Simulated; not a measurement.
# TaC: what the settings do to the optical spectrum

Settings are changed, step by step, from a base run on TaC. The cell comes from an older database entry, whose edges can differ from later determinations, mostly by under a per cent.

Calculated with an electronic-structure code; DFT, PBE, plane-wave PAW, default files, scalar-relativistic, independent-particle optical response without local fields.

The database entry behind the starting cell differs from later determinations by our own check (0.1 to 0.3 % short, probably kX units), so it need not match the best structure at ambient conditions.

**1. Set-up**

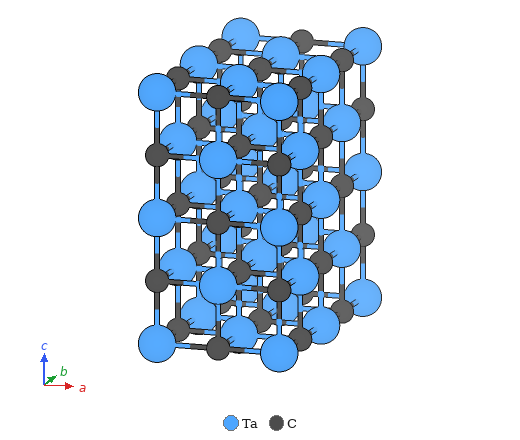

The starting structure, seen slightly off an axis (tantalum blue, carbon dark grey). 1×2×2 cells are drawn. This picture shows the conventional cell, with its axes. Some periodic images of atoms are drawn too.

**2. Spectrum**

With the density converged, the vertical transitions are summed over the zone.

Input file input.yaml:

```yaml
crystal:
  lattice:
    - [0.0, 2.223, 2.223]
    - [2.223, 0.0, 2.223]
    - [2.223, 2.223, 0.0]
  atoms:
    - { symbol: Ta, position: [0.0, 0.0, 0.0] }
    - { symbol: C, position: [0.5, 0.5, 0.5] }
kpoints:
  mp_grid: { grid: [11, 11, 11] }
scf:
  occupations: { method: fermi_dirac, width: 0.1 }
hamiltonian:
  xc: pbe
  pseudopotentials: { kind: paw }
output:
  optics:
    e_range: [0, 20]
    de: 0.05
    sigma: 0.1
    drude_damping: 0.2
    nscf_kmesh: { grid: [15, 15, 15] }
    bands: auto
```

Started as:

```sh
$ dft run input.yaml --threads 2 --pin off --max-ram 5120MiB --backend cpu --events-out ev --progress --plain --runs-dir out
```

Numbers of over 12 decimals in the logs are rounded to 6 here.

The log of the run:

```text
[...]
Crystal: 2 atoms, lattice volume = 21.971 Å³
Basis set: ecut = 420 eV, 411 PW (Γ)
Bands: 13, of which v1, the nominal top of the filled ones, is band 9 counted from 1 (8 counted from 0)
[...]
Space group: Fm-3m (ITA 225), of the structure as read, at distance tolerance 2.8e-5 Å
k-points: 56 of 1331
[...]
SCF 1 converged in 8 iterations: F = -10184.386447 eV  dr2 = 8.03e-13
[...]
SCF converged after 8 iterations
Free energy (F): -10184.386447 eV
[...]
Fermi energy:    20.211594 eV
[...]
(head of the table of spectra)
# intraband_term = drude
# n_periodic_directions = 3
# eps1_interband_at_0(xx yy zz xy xz yz) = 43.328726 43.328726 43.328726 -0.000000 -0.000000 -0.000000
# eps1_interband_at_0_completed(xx yy zz) = 43.334967 43.334967 43.334967
# k_sum = mesh_cells
# eps2_relative_error = 0.0044
# drude_weight_relative_error = 0.0034
# eps1_interband_at_0_relative_error = 0.0037
# f_sum_interband_n_eff(xx yy zz) = 15.432626 15.432626 15.432626
# f_sum_interband_n_eff_momentum_only(xx yy zz) = 12.640993 12.640993 12.640993
# fermi_ev = 20.163210
# fermi_mp_grid = 15 15 15
# fermi_mp_shift = 0 0 0
# occupation_method = fermi_dirac
# smearing_width_ev = 1e-1
# drude_damping_ev = 2e-1
# drude_plasma_energy_squared_ev2(xx yy zz xy xz yz) = 68.671446 68.671446 68.671446 -0.000000 -0.000000 0.000000
# drude_plasma_energy_ev(xx yy zz) = 8.286824 8.286824 8.286824
# f_sum_intraband_n_eff(xx yy zz) = 1.094233 1.094233 1.094233
# f_sum_n_eff(xx yy zz) = 16.526859 16.526859 16.526859 of n_electrons = 17.000000
```

Wall time 18 s (2 threads of Arm Neoverse V2, shared host); peak memory 0.77 GiB; 34 s of CPU time.

This step gave:

```
main peak of the optical conductivity above 1 eV, first axis : 8.855 eV
Drude plasma energy, first axis                              : 8.287 eV
bands summed                                                 : 41
spectra valid up to                                          : 56.0356 eV
program's estimate of the k-sum error in Im epsilon          : 0.44 %
electrons in the f-sum                                       : 16.53
```

The Im ε, any direction has structure finer than the step of the table below, so its rows give means over 1 eV, whole bins alone (the curve runs from 0.3 to 20 eV). Peaks (eV: height): 4.8: 18.7, 8.8: 12.5, 11.7: 6.72.

Table of Im ε, any direction by photon energy; means over each step:

| photon energy (eV) | Im ε, any direction |
| --- | --- |
| 1 | 34.9 |
| 2 | 10.1 |
| 3 | 6.55 |
| 4 | 10.3 |
| 5 | 15.9 |
| 6 | 10.4 |
| 7 | 9.70 |
| 8 | 6.64 |
| 9 | 7.61 |
| 10 | 5.10 |
| 11 | 4.08 |
| 12 | 5.53 |
| 13 | 3.43 |
| 14 | 2.19 |
| 15 | 1.89 |
| 16 | 0.985 |
| 17 | 0.920 |
| 18 | 1.27 |
| 19 | 1.13 |

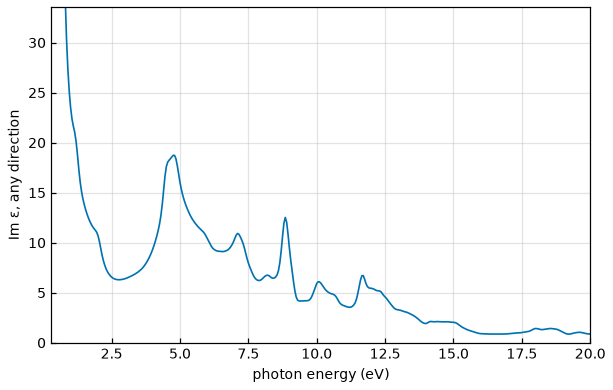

Im ε, any direction against photon energy.

**3. Strain, x +3.0 %**

Deforming the cell changes overlaps and with them gaps and oscillator strengths.

input.yaml: that of step 2 with these lines changed.

```diff
@@ -3,4 +3,4 @@
     - [0.0, 2.223, 2.223]
-    - [2.223, 0.0, 2.223]
-    - [2.223, 2.223, 0.0]
+    - [2.28969, 0.0, 2.223]
+    - [2.28969, 2.223, 0.0]
   atoms:
```

The log of the run:

```text
[...]
Crystal: 2 atoms, lattice volume = 22.630 Å³
Basis set: ecut = 420 eV, 443 PW (Γ)
Bands: 13, of which v1, the nominal top of the filled ones, is band 9 counted from 1 (8 counted from 0)
[...]
k-points: 126 of 1331
[...]
SCF 1 converged in 8 iterations: F = -10184.371862 eV  dr2 = 7.45e-13
[...]
SCF converged after 8 iterations
Free energy (F): -10184.371862 eV
[...]
Fermi energy:    19.547274 eV
[...]
(head of the table of spectra)
# intraband_term = drude
# n_periodic_directions = 3
[...]
# eps1_interband_at_0_completed(xx yy zz) = 43.086305 45.681996 45.681996
# k_sum = mesh_cells
# eps2_relative_error = 0.0033
# drude_weight_relative_error = 0.0071
# eps1_interband_at_0_relative_error = 0.0037
# f_sum_interband_n_eff(xx yy zz) = 15.445103 15.402861 15.402861
# f_sum_interband_n_eff_momentum_only(xx yy zz) = 12.667845 12.648570 12.648570
# fermi_ev = 19.528837
# fermi_mp_grid = 15 15 15
# fermi_mp_shift = 0 0 0
# occupation_method = fermi_dirac
# smearing_width_ev = 1e-1
# drude_damping_ev = 2e-1
[...]
# drude_plasma_energy_ev(xx yy zz) = 7.989293 8.177169 8.177169
# f_sum_intraband_n_eff(xx yy zz) = 1.047581 1.097430 1.097430
# f_sum_n_eff(xx yy zz) = 16.492684 16.500292 16.500292 of n_electrons = 17.000000
```

Elapsed: 60 s, on 2 threads; peak memory 1.2 GiB; 79 s of CPU time.

Read-outs, printed or worked out from the files:

| Quantity | Value |
| --- | --- |
| main peak of the optical conductivity above 1 eV, first axis | 4.479 eV |
| Drude plasma energy, first axis | 7.989 eV |
| spectra valid up to | 54.8224 eV |
| program's estimate of the k-sum error in Im epsilon | 0.33 % |
| electrons in the f-sum | 16.49 |

The atoms keep their fractional positions in the strained cell; they aren't relaxed.

The conductivity's main peak above 1 eV, at 8.86 eV before, now lies at 4.48 eV and the Drude plasma energy along the first axis goes from 8.29 to 7.99 eV, at 3.4 times the base run's time.

**4. Settings drawn wide**

Against step 2, at the same geometry, the accuracy preset changes.

A run with unusual but legal settings.

input.yaml: that of step 3 with these lines changed.

```diff
@@ -3,4 +3,4 @@
     - [0.0, 2.223, 2.223]
-    - [2.28969, 0.0, 2.223]
-    - [2.28969, 2.223, 0.0]
+    - [2.223, 0.0, 2.223]
+    - [2.223, 2.223, 0.0]
   atoms:
@@ -23 +23,2 @@
     bands: auto
+accuracy: low
```

The log of the run:

```text
[...]
Crystal: 2 atoms, lattice volume = 21.971 Å³
Basis set: ecut = 420 eV, 411 PW (Γ)
Bands: 13, of which v1, the nominal top of the filled ones, is band 9 counted from 1 (8 counted from 0)
Symmetry: 48 space group operations
[...]
k-points: 56 of 1331
[...]
SCF iter   1: F=—  HF=-10184.386630 eV  |F-HF|=—  |Δ(HF+E_count)|=         —  Δρ=1.58e-3  dr2=2.13e-4  ethr=1.77e-3  ⟨swp⟩=5.6  Hψ=8649  notcnv=0  defer=44
automatic band count: the SCF goes on with 17 bands, as 13 were too few: the levels above may hold too much charge
[...]
SCF iter   2: F=—  HF=-10184.386368 eV  |F-HF|=—  |Δ(HF+E_count)|=   2.62e-4  Δρ=1.07e-3  dr2=1.46e-4  ethr=1.25e-6  ⟨swp⟩=2.1  Hψ=1705  notcnv=0  defer=46
[...]
SCF iter   8: F=-10184.386447 eV  HF=-10184.386447 eV  |F-HF|=3.64e-12  |Δ(HF+E_count)|=  1.82e-11  Δρ=9.72e-8  dr2=8.03e-13  ethr=1.00e-12  ⟨swp⟩=5.7  Hψ=2602  notcnv=0
SCF 1 converged in 8 iterations: F = -10184.386447 eV  dr2 = 8.03e-13
[...]
NSCF: frozen V_eff on 120 k-points
output.optics: what the bands over the 41 summed would add to eps1, eps2 and the energy-loss function is held between a lower and an upper bound (3 Lanczos steps). eps1, eps2 and their loss function (loss_summed_bands) are given on every row as the summed bands alone make them. Along an axis, on a row where the two bounds hold the loss function to about 1 % of the greater of itself and 0.5 % of |1/eps|, its cell (loss_completed) is given, with the completed eps1 and eps2 that it is formed of (a cell that is left empty reads nan in the table and null in the record). The two bounds hold it so along every axis on all 400 rows up to 20.000 eV. [rest of the remark cut]
SCF converged after 8 iterations
Free energy (F): -10184.386447 eV
[...]
Internal energy: -10184.365376 eV  (E = F + TS)
E sigma→0 (E₀):  -10184.375912 eV
Entropy (-TS):   -0.021071 eV (-10.535 meV/atom)
Fermi energy:    20.211594 eV
[...]
--- Band table (eV; the first three rows and the last of 56) ---
  k-point 0: bands = [... 5 lower, 18.8193, 18.8193, 18.8193, 19.6556, 19.6556, 19.6556, 20.8328, 20.8328, ... 4 higher]
  k-point 1: bands = [... 5 lower, 17.7570, 18.1814, 18.1814, 19.3351, 19.3351, 20.2373, 22.2549, 22.2549, ... 4 higher]
  k-point 2: bands = [... 5 lower, 16.1401, 16.8647, 16.8647, 19.9085, 19.9085, 20.7723, 24.3398, 24.3398, ... 4 higher]
  k-point 55: bands = [... 5 lower, 14.4617, 15.1547, 15.4214, 21.2537, 22.1801, 24.3125, 25.4816, 26.6998, ... 4 higher]
```

It took 18 s on 2 threads; peak memory 0.77 GiB.

The run finished with changed settings (accuracy = "low"); it serves as a test.

The conductivity's main peak above 1 eV stays at 8.86 eV and the Drude plasma energy along the first axis stays at 8.29 eV, at about the same cost.

The Im ε, sound run = this run has structure finer than the step of the table below, so its rows give means over 1 eV, whole bins alone (the curve runs from 0.3 to 20 eV). Peaks (eV: height): 4.8: 18.7, 8.8: 12.5, 11.7: 6.72.

The runs together. Im ε, sound run = this run against photon energy; means over each step:

(Unchanged from step 2.)

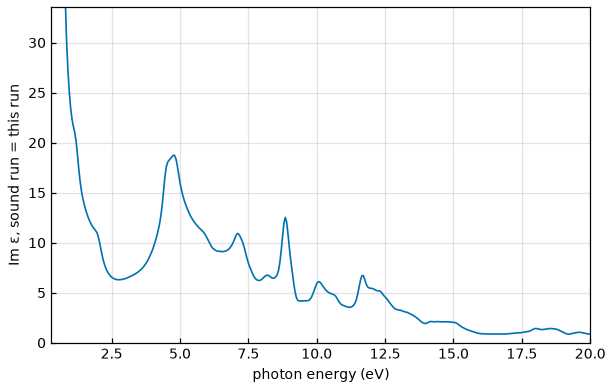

Im ε, sound run = this run against photon energy.

**5. Another setting tried**

In this try the input is made faulty on purpose, to show what that does.

input.yaml: that of step 4 with these lines changed.

```diff
@@ -12,2 +12,3 @@
   occupations: { method: fermi_dirac, width: 0.1 }
+  max_iter: 60
 hamiltonian:
@@ -23,2 +24,3 @@
     bands: auto
-accuracy: low
+basis:
+  ecutwfc: 120
```

The log of the run:

```text
Warning: basis.ecutwfc = 120 eV is below the records' recommended 420 eV, and the density's cutoff is lower with it unless basis.ecutrho_ratio is high enough to keep the records' density cutoff: compare with a run at a higher cutoff
Warning: basis.ecutrho_ratio 4 (ecutrho = 480 eV, dense FFT grid 12×12×12): the grid does not resolve the core-correction charge of C (measure 0.38 e/Å^2.5), Ta (0.21); warned from 0.08. The energy and each atom's force then go with where the atoms sit on the grid: [figures from the program's tests cut] If this deck is also warned that a cutoff or its ratio is below what is recommended, mend that before anything belo [...]
[...]
Crystal: 2 atoms, lattice volume = 21.971 Å³
Basis set: ecut = 120 eV, 59 PW (Γ)
Bands: 13, of which v1, the nominal top of the filled ones, is band 9 counted from 1 (8 counted from 0)
Symmetry: 48 space group operations
[...]
k-points: 56 of 1331
[...]
SCF iter   1: F=—  HF=-10157.403396 eV  |F-HF|=—  |Δ(HF+E_count)|=         —  Δρ=2.10e-1  dr2=5.72e0  ethr=1.77e-3  ⟨swp⟩=4.1  Hψ=3539  notcnv=0
[...]
SCF iter   8: F=-10154.102776 eV  HF=-10154.102776 eV  |F-HF|=1.82e-12  |Δ(HF+E_count)|=  1.82e-11  Δρ=1.98e-8  dr2=4.80e-14  ethr=1.00e-12  ⟨swp⟩=2.0  Hψ=1440  notcnv=0
SCF 1 converged in 8 iterations: F = -10154.102776 eV  dr2 = 4.80e-14
[...]
SCF converged after 8 iterations
Free energy (F): -10154.102776 eV
[...]
Internal energy: -10154.075776 eV  (E = F + TS)
E sigma→0 (E₀):  -10154.089276 eV
Entropy (-TS):   -0.027000 eV (-13.500 meV/atom)
Fermi energy:    21.284897 eV
[...]
--- Band table (eV; the first three rows and the last of 56) ---
  k-point 0: bands = [... 5 lower, 19.4482, 19.4482, 19.4482, 21.8079, 21.8079, 21.8079, 22.2257, 22.2257]
  k-point 1: bands = [... 5 lower, 18.6062, 19.0424, 19.0424, 20.0932, 20.0932, 21.4091, 24.0259, 24.0259]
  k-point 2: bands = [... 5 lower, 16.9050, 17.7320, 17.7320, 20.6605, 20.6605, 21.5481, 26.3063, 26.3063]
  k-point 55: bands = [... 5 lower, 15.3573, 16.6262, 16.7767, 22.7931, 23.7269, 25.1164, 26.5065, 28.2573]
```

Elapsed: 12 s, on 2 threads; peak memory 0.65 GiB.

The run finished. A setting was moved off its sound value on purpose, so it serves as a test and not as the result.

The fault put into the input: a cutoff far too low (basis = {"ecutwfc": 120}).

The cure is to go back to the base run's input.

The conductivity's main peak above 1 eV, at 8.86 eV before, now lies at 7.24 eV and the Drude plasma energy along the first axis goes from 8.29 to 8.57 eV, in 70 % of the base run's time.

The Im ε has structure finer than the step of the table below, so its rows give means over 1 eV, whole bins alone (the curve runs from 0.3 to 20 eV). Peaks (eV: height): sound run 4.8: 18.7, 8.8: 12.5, 11.7: 6.72; this run 4.0: 18.9, 7.2: 13.0, 9.1: 9.96.

The runs together. Table of Im ε by photon energy; means over each step:

| photon energy (eV) | sound run | this run |
| --- | --- | --- |
| 1 | 34.9 | 38.4 |
| 2 | 10.1 | 8.74 |
| 3 | 6.55 | 9.29 |
| 4 | 10.3 | 15.9 |
| 5 | 15.9 | 15.8 |
| 6 | 10.4 | 11.9 |
| 7 | 9.70 | 11.4 |
| 8 | 6.64 | 7.97 |
| 9 | 7.61 | 7.35 |
| 10 | 5.10 | 3.16 |
| 11 | 4.08 | 3.45 |
| 12 | 5.53 | 2.90 |
| 13 | 3.43 | 2.61 |
| 14 | 2.19 | 1.88 |
| 15 | 1.89 | 1.39 |
| 16 | 0.985 | 1.29 |
| 17 | 0.920 | 1.18 |
| 18 | 1.27 | 0.804 |
| 19 | 1.13 | 0.955 |

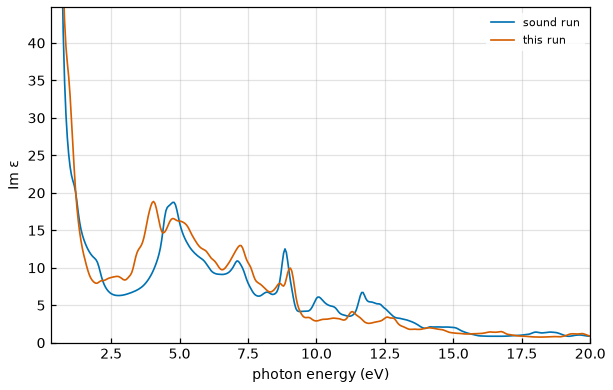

Im ε, plotted against photon energy.

**6. Settings drawn wide**

input.yaml: that of step 5 with these lines changed.

```diff
@@ -12,3 +12,3 @@
   occupations: { method: fermi_dirac, width: 0.1 }
-  max_iter: 60
+  algorithm: direct_min
 hamiltonian:
@@ -24,3 +24,2 @@
     bands: auto
-basis:
-  ecutwfc: 120
+accuracy: medium
```

The log of the run:

```text
[...]
Crystal: 2 atoms, lattice volume = 21.971 Å³
Basis set: ecut = 420 eV, 411 PW (Γ)
Bands: 13, of which v1, the nominal top of the filled ones, is band 9 counted from 1 (8 counted from 0)
[...]
k-points: 56 of 1331
[...]
SCF 1 converged in 5 iterations: F = -10184.386447 eV  dr2 = 1.25e-13
[...]
SCF converged after 5 iterations
[...]
Free energy (F): -10184.386447 eV
[...]
Fermi energy:    20.211594 eV
[...]
(head of the table of spectra)
# intraband_term = drude
# n_periodic_directions = 3
[...]
# eps1_interband_at_0_completed(xx yy zz) = 43.334964 43.334964 43.334964
# k_sum = mesh_cells
# eps2_relative_error = 0.0044
# drude_weight_relative_error = 0.0034
# eps1_interband_at_0_relative_error = 0.0037
# f_sum_interband_n_eff(xx yy zz) = 15.432626 15.432626 15.432626
# f_sum_interband_n_eff_momentum_only(xx yy zz) = 12.640993 12.640993 12.640993
# fermi_ev = 20.163210
# fermi_mp_grid = 15 15 15
# fermi_mp_shift = 0 0 0
# occupation_method = fermi_dirac
# smearing_width_ev = 1e-1
# drude_damping_ev = 2e-1
[...]
# drude_plasma_energy_ev(xx yy zz) = 8.286824 8.286824 8.286824
# f_sum_intraband_n_eff(xx yy zz) = 1.094233 1.094233 1.094233
# f_sum_n_eff(xx yy zz) = 16.526859 16.526859 16.526859 of n_electrons = 17.000000
```

The job ended after 19 s (2 threads; peak memory 0.77 GiB; 36 s of CPU time).

Numbers from this step:

| Item | Value |
| --- | --- |
| main peak of the optical conductivity above 1 eV, first axis | 8.855 eV |
| Drude plasma energy, first axis | 8.287 eV |
| spectra valid up to | 56.0356 eV |
| program's estimate of the k-sum error in Im epsilon | 0.44 % |
| electrons in the f-sum | 16.53 |

The Im ε has structure finer than the step of the table below, so its rows give means over 1 eV, whole bins alone (the curve runs from 0.3 to 20 eV). Peaks (eV: height): base run 4.8: 18.7, 8.8: 12.5, 11.7: 6.72; settings drawn wide 4.8: 18.7, 8.8: 12.5, 11.7: 6.72.

The runs together. The Im ε by photon energy; means over each step:

| photon energy (eV) | base run | settings drawn wide |
| --- | --- | --- |
| 1 | 34.9 | 34.9 |
| 2 | 10.1 | 10.1 |
| 3 | 6.55 | 6.55 |
| 4 | 10.3 | 10.3 |
| 5 | 15.9 | 15.9 |
| 6 | 10.4 | 10.4 |
| 7 | 9.70 | 9.70 |
| 8 | 6.64 | 6.64 |
| 9 | 7.61 | 7.61 |
| 10 | 5.10 | 5.10 |
| 11 | 4.08 | 4.08 |
| 12 | 5.53 | 5.53 |
| 13 | 3.43 | 3.43 |
| 14 | 2.19 | 2.19 |
| 15 | 1.89 | 1.89 |
| 16 | 0.985 | 0.985 |
| 17 | 0.920 | 0.920 |
| 18 | 1.27 | 1.27 |
| 19 | 1.13 | 1.13 |

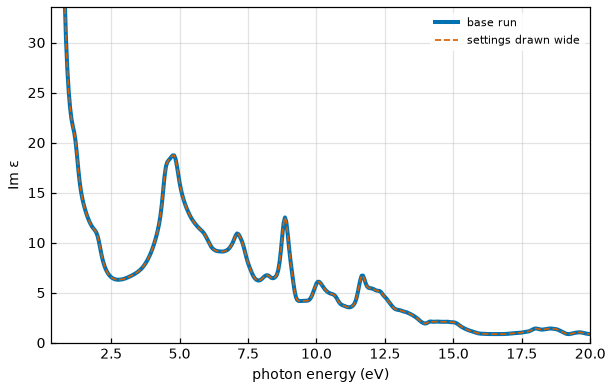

Im ε, plotted against photon energy.

The conductivity's main peak above 1 eV stays at 8.86 eV and the Drude plasma energy along the first axis stays at 8.29 eV, at about the same cost.

**7. Runs side by side**

Missteps, static runs and runs along another axis are left out of this table.

Times are for 2 threads of Arm Neoverse V2, shared host. The runs compared:

| no. | run | main peak of the optical conductivity above 1 eV, first axis (eV) | Drude plasma energy, first axis (eV) | time | memory (GiB) |
| --- | --- | --- | --- | --- | --- |
| 1 | spectrum | 8.855 | 8.287 | 18 s | 0.77 |
| 2 | strain, x +3.0 % | 4.479 | 7.989 | 60 s | 1.2 |
| 3 | settings drawn wide | 8.855 | 8.287 | 19 s | 0.77 |

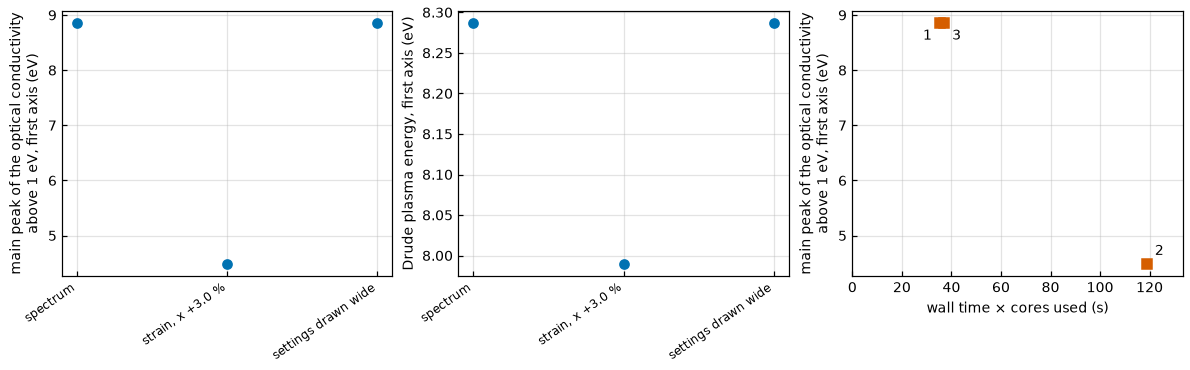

The series as plots; the last panel sets the first result against cost, with the runs numbered as in the table.

**8. What came out**

```
main peak of the optical conductivity above 1 eV, first axis : 8.86 eV
Drude plasma energy, first axis                              : 8.29 eV
```

**Reading.** The Drude plasma energy along the first axis, missteps apart, moves most in “strain, x +3.0 %” (-4 %). It changes by under 1 % in “settings drawn wide”. Along x the bare Drude plasma energy is 8.3 eV; Re ε first rises through zero at 2.61 eV, far lower, because interband transitions screen the carriers. Im ε is 6.4 there, so the loss peak at that energy is weak. In the base run ε includes the program's bounded estimate of what the bands above those summed add. The carriers' damping of 0.2 eV is typed, not computed; at 0.8 eV the carriers give 73 % of Im ε along the first axis; the rest comes from the sum over bands, which at low energy also holds close bands and the noise of the mesh. Spin-orbit coupling is left out although heavy atoms are present. The Fermi-Dirac width of 0.1 eV acts as an electron temperature of 1200 K in the carriers' term.

[Logs are printed without paths, hosts, clocks, repeated set-up lines and the standing remarks that a program may print on its own settings, such as how far it seeks lower states.]

[Hosts, paths, dates, database ids (printed as entryN), source tags and the programs' standing remarks are cut or masked in the printed files.]
